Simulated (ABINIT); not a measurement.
# Bands of GaAs along high-symmetry lines

GaAs (space group F4̄3m, No. 216), with a = 5.654 Å. These bands were computed with LDA in ABINIT (a plane-wave cutoff of 1225 eV). Dots are the computed points. Zero is the top of the valence band.

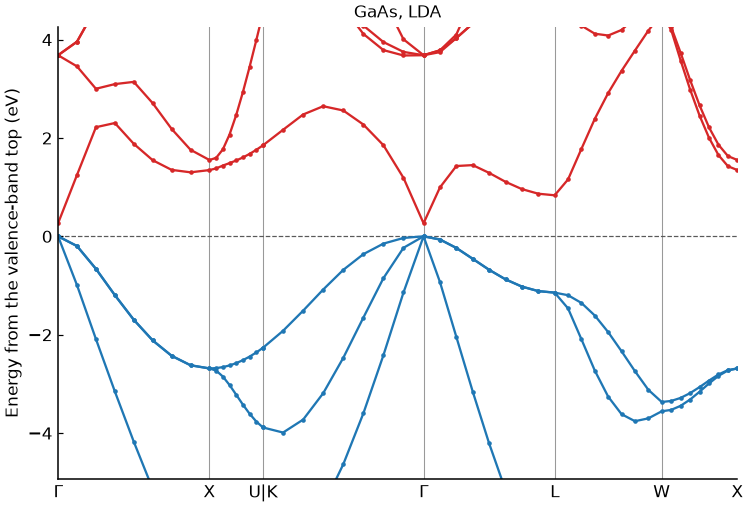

**Where on the path is the highest filled state?** At Γ.

**Where is the bottom of the conduction band?** At Γ.

**Is the gap on this path direct, and how large is it?** Direct, 0.27 eV.

LDA as a rule gives too small a gap, so the measured one is probably larger. The run leaves out spin–orbit coupling, which splits some of these bands by up to a few tenths of an eV.

Measured cost of this study's runs, whether or not they are used above (ABINIT, LDA, GaAs, 2 atoms, cutoff 45 Ha), all on 4 MPI ranks of Arm Neoverse V1, shared host:

| run | k-mesh | wall time |
| --- | --- | --- |
| SCF | 6×6×6 | 25 s |
| bands | – | 27 s |

Each time is that of one step. Some steps read the files of earlier runs, which need not all be listed here.
